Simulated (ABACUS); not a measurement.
## Band-structure run, with input and output: V

The run: band-structure run of V (Im-3m, 1 atom in the cell). Method and program: Kohn-Sham DFT of a periodic cell, HCTH407, PseudoDojo NC SR 0.4.1 PBE standard, spin-polarised (ABACUS 3.10.1).

The structure derives from an entry of the Crystallography Open Database. It belongs to a series of runs on one base structure; here: bands on the converged density.

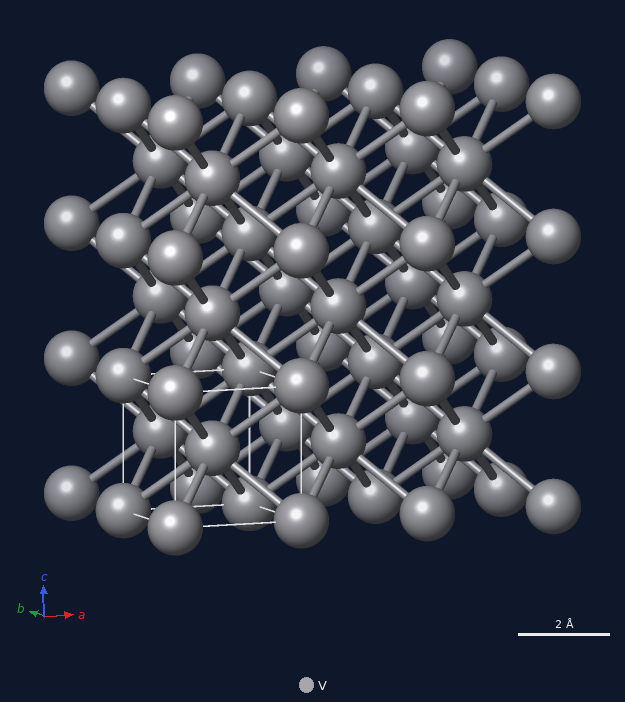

The structure (ball-and-stick view of the cell 2 times as large as that of the calculation, set on its symmetry axes, repeated 3 × 2 × 3, seen slightly off an axis).

The input
```
INPUT_PARAMETERS
suffix              V
calculation         nscf
basis_type          pw
pseudo_dir          ./
symmetry            -1
dft_functional      GGA_XC_HCTH_407
ecutwfc             84.0
pseudo_rcut         10
nspin               2
nbands              18
ks_solver           dav
smearing_method     fd
smearing_sigma      0.00367493
scf_thr             1e-08
scf_nmax            100
mixing_type         broyden
mixing_beta         0.4
init_chg            file
pw_diag_thr         1e-07
out_band            1
kpar                4
```

File STRU
```
ATOMIC_SPECIES
V 50.9415 V.upf

LATTICE_CONSTANT
1.8897261246

LATTICE_VECTORS
2.6229311400 0.0000000000 0.0000000000
-0.8743103798 2.4729231943 0.0000000000
-0.8743103798 -1.2364615967 2.1416143081

ATOMIC_POSITIONS
Direct

V
0.0
1
0.0000000000 0.0000000000 0.0000000000 1 1 1 mag 2
```

File KPT
```
K_POINTS
8
Line
0.00000000 0.00000000 0.00000000 10 // G
0.50000000 -0.50000000 0.50000000 10 // H
0.00000000 0.00000000 0.50000000 10 // N
0.00000000 0.00000000 0.00000000 10 // G
0.25000000 0.25000000 0.25000000 10 // P
0.50000000 -0.50000000 0.50000000 1 // H
0.25000000 0.25000000 0.25000000 10 // P
0.00000000 0.00000000 0.50000000 1 // N
```

Machine: 4 threads of Intel Xeon @ 2.50GHz (Skylake/Cascade Lake), 16 GiB of memory available, shared host.

Run as:
```bash
OMP_NUM_THREADS=1 mpirun -np 4 abacus > log
```

The program's output
```
ABACUS v3.10.1

               Atomic-orbital Based Ab-initio Computation at UStc

 ------------------------------------------------------------------------------------

 READING GENERAL INFORMATION
                           global_out_dir = OUT.V/
                           global_in_card = INPUT
                               pseudo_dir = ./
                              orbital_dir =
                                    DSIZE = 4
                                    GSIZE = 1

 READING UNITCELL INFORMATION
                                    ntype = 1
                  lattice constant (Bohr) = 1.88973
              lattice constant (Angstrom) = 1

 READING ATOM TYPE 1
                               atom label = V
                      L=0, number of zeta = 1
                      L=1, number of zeta = 1
                      L=2, number of zeta = 1
             number of atom for this type = 1
               magnetization of element 1 = 2

                        TOTAL ATOM NUMBER = 1
DIRECT COORDINATES
    atom                   x                   y                   z     mag                  vx                  vy                  vz
taud_V1            0.0000000000        0.0000000000        0.0000000000  2.0000        0.0000000000        0.0000000000        0.0000000000

                          Volume (Bohr^3) = 93.7423
                             Volume (A^3) = 13.8912

 Lattice vectors: (Cartesian coordinate: in unit of a_0)
             +2.62293                  +0                  +0
             -0.87431            +2.47292                  +0
             -0.87431            -1.23646            +2.14161
 Reciprocal vectors: (Cartesian coordinate: in unit of 2 pi/a_0)
            +0.381253           +0.134793           +0.233469
                   -0            +0.40438           +0.233469
                   +0                  -0           +0.466937
 The esolver type has been set to : ksdft_pw

                PAO radial cut off (Bohr) = 10

 Read in pseudopotential file is V.upf
                     pseudopotential type = NC
          exchange-correlation functional = PBE
                 nonlocal core correction = 1
                        valence electrons = 13
                                     lmax = 2
                           number of zeta = 4
                     number of projectors = 6
                           L of projector = 0
                           L of projector = 0
                           L of projector = 1
                           L of projector = 1
                           L of projector = 2
                           L of projector = 2
 XC functional updated to : GGA_XC_HCTH_407
          exchange-correlation functional = GGA_XC_HCTH_407
     initial pseudo atomic orbital number = 10
 The readin total magnetization is 2

 SETUP THE ELECTRONS NUMBER
             electron number of element V = 13
       total electron number of element V = 13
            AUTOSET number of electrons:  = 13
                           occupied bands = 7
                                   NBANDS = 18
                                   NLOCAL = 9

%%%%%%%%%%%%%%%%%%%%%%%%%%%%%%%%%%%%%%%%%%%%%%%%%%%%%%%%%%%%%%%%%%%%%%%%%%%%%%%%%%%%%%%%%%%%%%%%%%%%%%%%%%
 Warning: the number of valence electrons in pseudopotential > 5 for V: [Ar] 3d3 4s2
 Pseudopotentials with additional electrons can yield (more) accurate outcomes, but may be less efficient.
 If you're confident that your chosen pseudopotential is appropriate, you can safely ignore this warning.
%%%%%%%%%%%%%%%%%%%%%%%%%%%%%%%%%%%%%%%%%%%%%%%%%%%%%%%%%%%%%%%%%%%%%%%%%%%%%%%%%%%%%%%%%%%%%%%%%%%%%%%%%%

 SETUP THE PLANE WAVE BASIS
 energy cutoff for charge/potential (unit:Ry) = 336
            fft grid for charge/potential = [ 30, 30, 30 ]
                        fft grid division = [ 1, 1, 1 ]
        big fft grid for charge/potential = [ 30, 30, 30 ]
                                     nbxx = 27000
                                     nrxx = 27000

 SETUP PLANE WAVES FOR CHARGE/POTENTIAL
                    number of plane waves = 9861
                         number of sticks = 623

 PARALLEL PW FOR CHARGE/POTENTIAL
     PROC   COLUMNS(POT)             PW
        1            623           9861
 --------------- sum -------------------
        1            623           9861
                            number of |g| = 161
                                  max |g| = 30.3063
                                  min |g| = 0

----------- Double Check Mixing Parameters Begin ------------
mixing_type: broyden
mixing_beta: 0.4
mixing_gg0: 1
mixing_gg0_min: 0.1
mixing_beta_mag: 1.6
mixing_gg0_mag: 0
mixing_ndim: 8
----------- Double Check Mixing Parameters End ------------

 SETUP K-POINTS
                                    nspin = 2
                                   nkstot = 62
K-POINTS DIRECT COORDINATES
 KPOINTS    DIRECT_X    DIRECT_Y    DIRECT_Z  WEIGHT
       1  0.00000000  0.00000000  0.00000000  1.0000
       2  0.05000000 -0.05000000  0.05000000  1.0000
       3  0.10000000 -0.10000000  0.10000000  1.0000
       4  0.15000000 -0.15000000  0.15000000  1.0000
       5  0.20000000 -0.20000000  0.20000000  1.0000
       6  0.25000000 -0.25000000  0.25000000  1.0000
       7  0.30000000 -0.30000000  0.30000000  1.0000
       8  0.35000000 -0.35000000  0.35000000  1.0000
       9  0.40000000 -0.40000000  0.40000000  1.0000
      10  0.45000000 -0.45000000  0.45000000  1.0000
      11  0.50000000 -0.50000000  0.50000000  1.0000
      12  0.45000000 -0.45000000  0.50000000  1.0000
      13  0.40000000 -0.40000000  0.50000000  1.0000
      14  0.35000000 -0.35000000  0.50000000  1.0000
      15  0.30000000 -0.30000000  0.50000000  1.0000
      16  0.25000000 -0.25000000  0.50000000  1.0000
      17  0.20000000 -0.20000000  0.50000000  1.0000
      18  0.15000000 -0.15000000  0.50000000  1.0000
      19  0.10000000 -0.10000000  0.50000000  1.0000
      20  0.05000000 -0.05000000  0.50000000  1.0000
      21  0.00000000  0.00000000  0.50000000  1.0000
      22  0.00000000  0.00000000  0.45000000  1.0000
      23  0.00000000  0.00000000  0.40000000  1.0000
      24  0.00000000  0.00000000  0.35000000  1.0000
      25  0.00000000  0.00000000  0.30000000  1.0000
      26  0.00000000  0.00000000  0.25000000  1.0000
      27  0.00000000  0.00000000  0.20000000  1.0000
      28  0.00000000  0.00000000  0.15000000  1.0000
      29  0.00000000  0.00000000  0.10000000  1.0000
      30  0.00000000  0.00000000  0.05000000  1.0000
[... 32 further k points ...]

           k-point number in this process = 16
       minimum distributed K point number = 15
                             nks(nspin=2) = 32
                          nkstot(nspin=2) = 124

[... K-POINTS CARTESIAN COORDINATES: 32 rows ...]

[... K-POINTS DIRECT COORDINATES: 32 rows ...]

 SETUP PLANE WAVES FOR WAVE FUNCTIONS
     energy cutoff for wavefunc (unit:Ry) = 84
              fft grid for wave functions = [ 30, 30, 30 ]
                    number of plane waves = 1721
                         number of sticks = 197

 PARALLEL PW FOR WAVE FUNCTIONS
     PROC   COLUMNS(POT)             PW
        1            197           1721
 --------------- sum -------------------
        1            197           1721

 SETUP NONLOCAL PSEUDOPOTENTIALS IN PLANE WAVE BASIS
 V non-local projectors:
 projector 1 L=0
 projector 2 L=0
 projector 3 L=1
 projector 4 L=1
 projector 5 L=2
 projector 6 L=2
      TOTAL NUMBER OF NONLOCAL PROJECTORS = 18

 Init Non-Local PseudoPotential table :
 Init Non-Local-Pseudopotential done.

                                     npwx = 1264

 Make real space PAO into reciprocal space.
       max mesh points in Pseudopotential = 1001
     dq(describe PAO in reciprocal space) = 0.01
                                    max q = 1104

 number of pseudo atomic orbitals for V is 4
WARNING: norm of atomic wavefunction # 3 of atomic type V is 0.999996, renormalized
WARNING: norm of atomic wavefunction # 4 of atomic type V is 0.999746, renormalized

 -------------------------------------------
 NONSELF-CONSISTENT
 -------------------------------------------
                                 init_chg = file
 try to read charge from file
 Read in the charge density: OUT.V//V-CHARGE-DENSITY.restart

 PW ALGORITHM --------------- ION=   1  ELEC=   1--------------------------------
 k(1/124) Iter steps (avg)=13 threshold=1e-07
 k(2/124) Iter steps (avg)=10 threshold=1e-07
 k(3/124) Iter steps (avg)=11 threshold=1e-07
 k(4/124) Iter steps (avg)=12 threshold=1e-07
 k(5/124) Iter steps (avg)=13 threshold=1e-07
 k(6/124) Iter steps (avg)=11 threshold=1e-07
 k(7/124) Iter steps (avg)=11 threshold=1e-07
 k(8/124) Iter steps (avg)=14 threshold=1e-07
 k(9/124) Iter steps (avg)=16 threshold=1e-07
 k(10/124) Iter steps (avg)=21 threshold=1e-07
 k(11/124) Iter steps (avg)=21 threshold=1e-07
 k(12/124) Iter steps (avg)=20 threshold=1e-07
 k(13/124) Iter steps (avg)=17 threshold=1e-07
 k(14/124) Iter steps (avg)=17 threshold=1e-07
 k(15/124) Iter steps (avg)=17 threshold=1e-07
 k(16/124) Iter steps (avg)=17 threshold=1e-07
 k(17/124) Iter steps (avg)=12 threshold=1e-07
 k(18/124) Iter steps (avg)=10 threshold=1e-07
 k(19/124) Iter steps (avg)=12 threshold=1e-07
 k(20/124) Iter steps (avg)=15 threshold=1e-07
 k(21/124) Iter steps (avg)=15 threshold=1e-07
 k(22/124) Iter steps (avg)=12 threshold=1e-07
 k(23/124) Iter steps (avg)=11 threshold=1e-07
 k(24/124) Iter steps (avg)=15 threshold=1e-07
 k(25/124) Iter steps (avg)=16 threshold=1e-07
 k(26/124) Iter steps (avg)=22 threshold=1e-07
 k(27/124) Iter steps (avg)=22 threshold=1e-07
 k(28/124) Iter steps (avg)=20 threshold=1e-07
 k(29/124) Iter steps (avg)=18 threshold=1e-07
 k(30/124) Iter steps (avg)=17 threshold=1e-07
 k(31/124) Iter steps (avg)=18 threshold=1e-07
 k(32/124) Iter steps (avg)=19 threshold=1e-07
[... levels at 32 k points of this process ...]

          total magnetism (Bohr mag/cell) = -0.000123823
       absolute magnetism (Bohr mag/cell) = 0.000540758
                        nelec for spin up = 6.49994
                      nelec for spin down = 6.50006

 Density error is 0.00000000000
                          Error Threshold = 1.00000000000e-07
----------------------------------------------------------
     Energy           Rydberg                 eV
----------------------------------------------------------
 E_KohnSham     -148.3908446884      -2018.9610187958
 E_KS(sigma->0) -148.3899644197      -2018.9490421258
 E_Harris       -148.3908446884      -2018.9610187958
 E_band         -11.8272050816       -160.9173805242
 E_one_elec     -46.8448450122       -637.3568140932
 E_Hartree      29.5781796923        402.4317802838
 E_xc           -23.6637402682       -321.9617036389
 E_Ewald        -107.4586785630      -1462.0503280075
 E_entropy(-TS) -0.0017605374        -0.0239533400
 E_descf        0.0000000000         0.0000000000
 E_exx          0.0000000000         0.0000000000
 E_Fermi        1.1715865327         15.9402525442
----------------------------------------------------------

 charge density convergence is achieved
 final etot is -2018.9610188 eV
 EFERMI = 15.940252544 eV

 STATE ENERGY(eV) AND OCCUPATIONS    NSPIN == 2
SPIN UP :
 1/16 kpoint (Cartesian) = 0.0000 0.0000 0.0000 (1205 pws)
       1       -48.5502      0.0161290
       2       -21.8600      0.0161290
       3       -21.8600      0.0161290
       4       -21.8600      0.0161290
       5        9.03993      0.0161290
       6        15.9640     0.00618111
       7        15.9640     0.00618110
       8        15.9640     0.00618107
       9        17.7662    2.22511e-18
      10        17.7662    2.22510e-18
      11        35.7400        0.00000
      12        35.7400        0.00000
      13        35.7400        0.00000
      14        41.8907        0.00000
      15        41.8907        0.00000
      16        46.1567        0.00000
      17        46.1567        0.00000
      18        46.1567        0.00000

 2/16 kpoint (Cartesian) = 0.019063 -0.013479 0.023347 (1229 pws)
       1       -48.5421      0.0161290
       2       -21.8874      0.0161290
       3       -21.8722      0.0161290
       4       -21.8722      0.0161290
       5        9.23377      0.0161290
       6        15.9506     0.00723038
       7        15.9506     0.00723035
       8        16.0305     0.00227865
       9        17.6176    4.35222e-17
      10        17.8230    7.15203e-19
      11        35.1520        0.00000
      12        35.8645        0.00000
      13        35.8645        0.00000
      14        40.8964        0.00000
      15        42.9727        0.00000
      16        44.8339        0.00000
      17        44.8339        0.00000
      18        46.1501        0.00000

 3/16 kpoint (Cartesian) = 0.038125 -0.026959 0.046694 (1229 pws)
       1       -48.5190      0.0161290
       2       -21.9628      0.0161290
       3       -21.9078      0.0161290
       4       -21.9078      0.0161290
       5        9.79317      0.0161290
       6        15.9307     0.00883284
       7        15.9307     0.00883284
       8        16.2253    5.37743e-05
       9        17.1923    2.14967e-13
      10        17.9802    3.08040e-20
      11        34.0710        0.00000
      12        36.0347        0.00000
      13        36.0347        0.00000
      14        38.8454        0.00000
      15        43.4130        0.00000
      16        43.4130        0.00000
      17        45.5115        0.00000
      18        46.1387        0.00000

 4/16 kpoint (Cartesian) = 0.057188 -0.040438 0.070041 (1217 pws)
       1       -48.4840      0.0161290
       2       -22.0675      0.0161290
       3       -21.9642      0.0161290
       4       -21.9642      0.0161290
       5        10.6479      0.0161290
       6        15.9544     0.00693485
       7        15.9544     0.00693485
       8        16.5342    1.11879e-07
       9        16.5496    8.22049e-08
      10        18.2076    3.26469e-22
      11        33.1120        0.00000
      12        35.6668        0.00000
      13        35.6668        0.00000
      14        36.7094        0.00000
      15        42.9990        0.00000
      16        42.9990        0.00000
      17        46.1463        0.00000
      18        48.8227        0.00000

 5/16 kpoint (Cartesian) = 0.076251 -0.053917 0.093387 (1216 pws)
       1       -48.4414      0.0161290
       2       -22.1780      0.0161290
       3       -22.0364      0.0161290
       4       -22.0364      0.0161290
       5        11.6629      0.0161290
       6        15.7752      0.0155559
       7        16.0795    0.000938453
       8        16.0795    0.000938453
       9        16.9335    3.80666e-11
      10        18.4952    1.03617e-24
      11        32.4116        0.00000
      12        34.4285        0.00000
      13        34.4285        0.00000
      14        34.9306        0.00000
      15        43.9009        0.00000
      16        43.9009        0.00000
      17        46.2076        0.00000
      18        50.5764        0.00000

 6/16 kpoint (Cartesian) = 0.095313 -0.067397 0.11673 (1208 pws)
       1       -48.3964      0.0161290
       2       -22.2734      0.0161290
       3       -22.1181      0.0161290
       4       -22.1181      0.0161290
       5        12.6034      0.0161290
       6        14.9625      0.0161290
       7        16.3521    4.27120e-06
       8        16.3521    4.27120e-06
       9        17.3899    4.13053e-15
      10        18.9394    1.43606e-28
      11        31.9510        0.00000
      12        32.6760        0.00000
      13        32.6760        0.00000
      14        33.7145        0.00000
      15        45.7034        0.00000
      16        45.7034        0.00000
      17        46.3612        0.00000
      18        48.7699        0.00000

[... levels at 26 further k points ...]

 --------------------------------------------
 !FINAL_ETOT_IS -2018.961018795828 eV
 --------------------------------------------

 Output bands in file: OUT.V/BANDS_1.dat

 Output bands in file: OUT.V/BANDS_2.dat
```

Standard output
```
ABACUS v3.10.1

               Atomic-orbital Based Ab-initio Computation at UStc

 dft_functional readin is: GGA_XC_HCTH_407
 dft_functional in pseudopot file is: PBE
 Please make sure this is what you need

%%%%%%%%%%%%%%%%%%%%%%%%%%%%%%%%%%%%%%%%%%%%%%%%%%%%%%%%%%%%%%%%%%%%%%%%%%%%%%%%%%%%%%%%%%%%%%%%%%%%%%%%%
 Warning: the number of valence electrons in pseudopotential > 5 for V: [Ar] 3d3 4s2
 Pseudopotentials with additional electrons can yield (more) accurate outcomes, but may be less efficient.
 If you're confident that your chosen pseudopotential is appropriate, you can safely ignore this warning.
%%%%%%%%%%%%%%%%%%%%%%%%%%%%%%%%%%%%%%%%%%%%%%%%%%%%%%%%%%%%%%%%%%%%%%%%%%%%%%%%%%%%%%%%%%%%%%%%%%%%%%%%%

 UNIFORM GRID DIM        : 30 * 30 * 30
 UNIFORM GRID DIM(BIG)   : 30 * 30 * 30
func,idGGA_XC_HCTH_407 164
 ---------------------------------------------------------
 ---------------------------------------------------------
 SPIN    KPOINTS         PROCESSORS  THREADS
 2       124             4           4
 ---------------------------------------------------------
 Use plane wave basis
 ---------------------------------------------------------
 ELEMENT NATOM       XC
 V       1
 ---------------------------------------------------------
 Initial plane wave basis and FFT box
 ---------------------------------------------------------
 -------------------------------------------
 NONSELF-CONSISTENT :
 -------------------------------------------
 START CHARGE      : file
 ITER      TMAG       AMAG        ETOT/eV          EDIFF/eV         DRHO     TIME/s
 DA1     -1.24e-04   5.41e-04  -2.01896102e+03   0.00000000e+00   0.0000e+00   6.71
```

Key numbers

| quantity | value |
| --- | --- |
| outcome | converged |
| space group (tolerance 0.01 Å) | Im-3m (229) |
| electrons treated | 13 |
| Fermi energy of the self-consistent step | 15.532 eV |
| net moment of the cell | 0.00 μB |
| integrated absolute moment | 0.00 μB |
| wall time | 7.3 s (CPU time 29 s) |
| peak memory | 0.36 GiB |
